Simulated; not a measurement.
# HgS: reflectivity and absorption

HgS in the trigonal space group P3₂21, with a = 4.145 Å and c = 9.496 Å. The run used LDA, for independent particles, on a mesh of 6 × 6 × 3 k-points, with Gaussian lines of 0.17 eV full width. The curves follow from the dielectric function for the field along the optic axis.

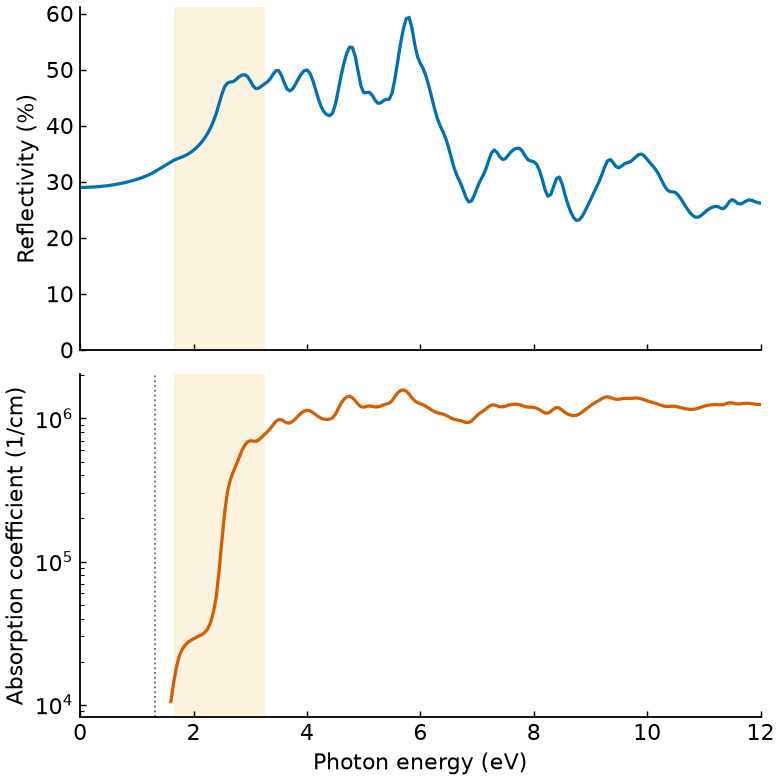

At normal incidence a surface in air reflects 30.4 % of light of 1.0 eV. In the range shown reflectivity peaks at 5.8 eV with 59 %. The dotted line marks the smallest vertical gap on the mesh, 1.32 eV. The absorption curve is drawn from 1.6 eV on, since nearer the gap the width of the lines shapes it. At 2.5 eV the coefficient is 140000 per cm, so the intensity falls to 1/e within 70.9 nm. Visible light is shaded.

Weak waves in the curves can still stem from the k-mesh. The attraction between electron and hole is left out; it would move strength to lower energies. Local fields are left out too. LDA as a rule gives too small a gap, while the missing spin–orbit coupling, sizeable for Hg, as a rule widens it.

Values given without a source come from calculations.

Measured cost: 1.8 min on 4 threads of Intel Xeon Platinum 8488C (Sapphire Rapids), shared host (SCF and optical response, LDA, HgS, 6 atoms, k-mesh 6×6×3, cutoff 420 eV, dense mesh 6×6×3).
